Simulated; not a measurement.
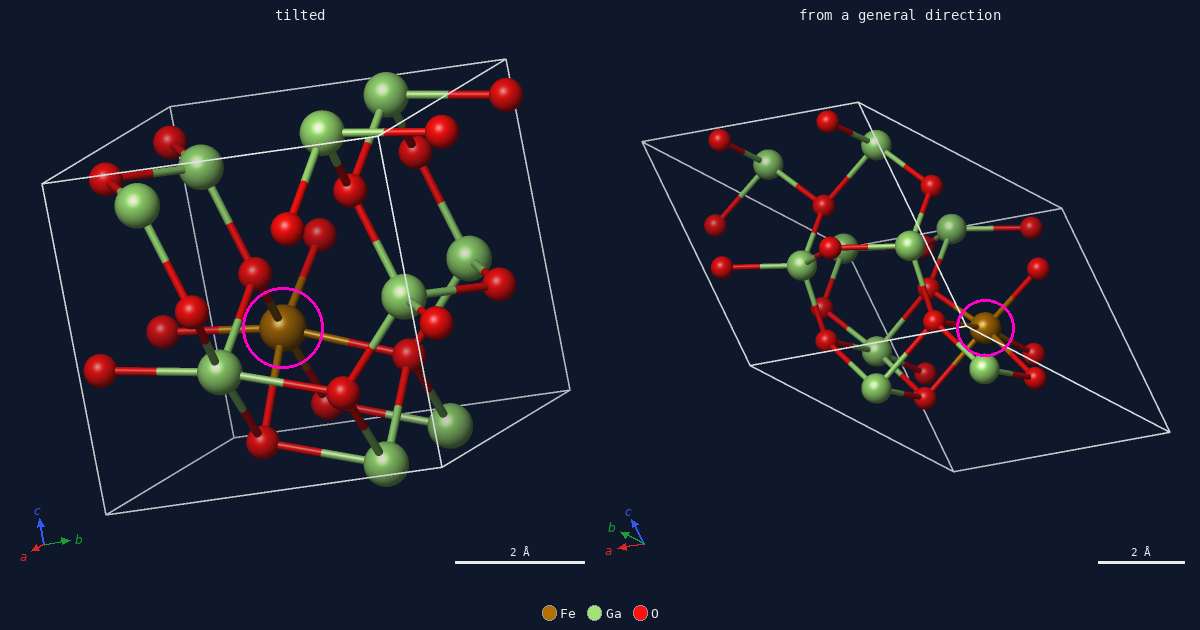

View slightly off an axis and from a general direction, drawn as a ball-and-stick model. The box is the supercell; atoms on or close to its faces, edges and corners are drawn wherever they repeat. The host is Ga₂O₃, in a cell of 20 sites, and the cell is neutral. A ring marks the defect's site.

Spot the defect.

Iron on a gallium site (a substitutional impurity). It is bonded to six O in a distorted octahedral arrangement at about 2.0 to 2.2 Å.

All computed values are from DFT PBE, scalar-relativistic, plane waves, PAW. Settings: a plane-wave cutoff of 420 eV, a 2×2×2 grid in reciprocal space, Gaussian smearing of 0.01 eV, collinear spins.

Is there a net spin in the supercell?

Yes, a net moment of 5.0 μB per cell in this solution.

The atoms were relaxed in the host's cell with the program, DFT PBE, scalar-relativistic, plane waves, PAW.

Run time: the PBE relaxation behind this (20 atoms in its input) took 52 s (wall time) on 4 threads of AMD EPYC (Zen 3), with a peak memory of 0.87 GiB. The machine was shared, so the time is rough. The program was a development build.
